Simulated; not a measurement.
# As_F in LiF: formation energy and charge states

As on an F site (As_F) in LiF (Fm3̄m), in a supercell of 54 atoms, by PBEsol. Formation energies are given with chemical potentials of the pure elements. For F that is the F-rich limit. Other conditions shift all charge states alike, by an amount that depends on the compounds of As too. The solid line is the lowest formation energy, dotted lines continue each charge state, and the slope is the charge.

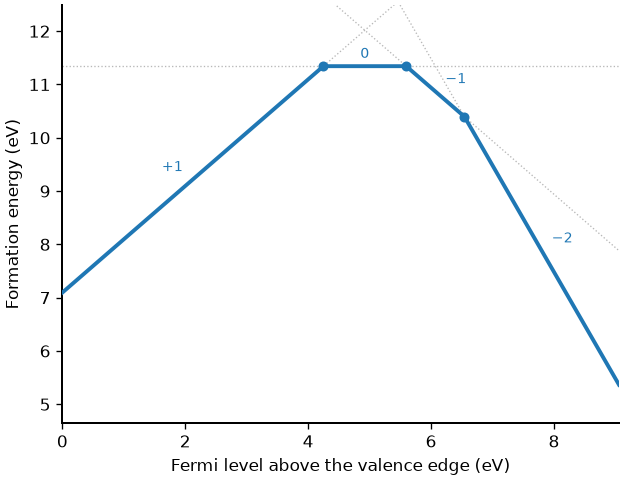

## Questions

1. Which charge state is the lowest with the Fermi level 5.4 eV above the valence edge, and what does the defect cost there?
2. Where is the level ε(+1/0)?
3. Does it act as a donor or an acceptor when the Fermi level is in the middle of the gap?

## Answers

1. 0, at 11.34 eV.
2. 4.25 eV above the valence edge, which is 4.81 eV below the conduction edge.
3. Neither: it is neutral there.

Charge states from +1 to −2 were run. Charged states carry corrections for the periodic images and the potential's zero, of up to 0.80 eV. The gap of 9.06 eV is that of PBEsol, which is as a rule too small; with a hybrid functional levels can move by an eV or more too. As is taken from the pure element. If one of its compounds is more stable under these conditions, the defect costs more, by the same amount in every charge state.

Unless a measurement is named, the values are calculated.

Wall times in the study that this comes from, which may hold more runs than are used here, all on 4 threads of Arm Neoverse V2, shared host:

| run | level | formula | atoms | charge | k-mesh | cutoff | runs | wall time |
| --- | --- | --- | --- | --- | --- | --- | --- | --- |
| relaxation of atoms | PBEsol | Li27AsF26 | 54 | -2 | 1×1×1 | 420 eV | 1 | 44 s |
| relaxation of atoms | PBEsol, spin-polarised | Li27AsF26 | 54 | -1 | 1×1×1 | 420 eV | 1 | 49 s |
| relaxation of atoms | PBEsol | Li27AsF26 | 54 | 0 | 1×1×1 | 420 eV | 1 | 38 s |
| relaxation of atoms | PBEsol, spin-polarised | Li27AsF26 | 54 | 0 | 1×1×1 | 420 eV | 1 | 51 s |
| relaxation of atoms | PBEsol, spin-polarised | Li27AsF26 | 54 | +1 | 1×1×1 | 420 eV | 2 | 35 to 78 s each |
| SCF and bands | PBEsol | LiF | 2 | 0 | 3×3×3 | 420 eV | 1 | 0.49 s |
| SCF, from a saved state | PBEsol | Li27AsF26 | 54 | -2 | 2×2×2 | 420 eV | 1 | 21 s |
| SCF, from a saved state | PBEsol | Li27AsF26 | 54 | 0 | 2×2×2 | 420 eV | 5 | 22 to 28 s each |
| SCF and fields at the nuclei, from a saved state | PBEsol, spin-polarised | Li27AsF26 | 54 | -1 | 2×2×2 | 420 eV | 1 | 51 s |
| SCF and fields at the nuclei, from a saved state | PBEsol, spin-polarised | Li27AsF26 | 54 | 0 | 2×2×2 | 420 eV | 1 | 55 s |
| SCF and fields at the nuclei, from a saved state | PBEsol, spin-polarised | Li27AsF26 | 54 | +1 | 2×2×2 | 420 eV | 2 | 52 to 68 s each |
| SCF and bands | PBEsol | LiF | 2 | 0 | 6×6×6 | 420 eV | 1 | 0.55 s |
| place-levels (post-processing) | PBEsol | Li27AsF26 | 54 | 0 | – | – | 1 | 0.51 s |

Each time is that of one step. Some steps read the files of earlier runs, which need not all be listed here.
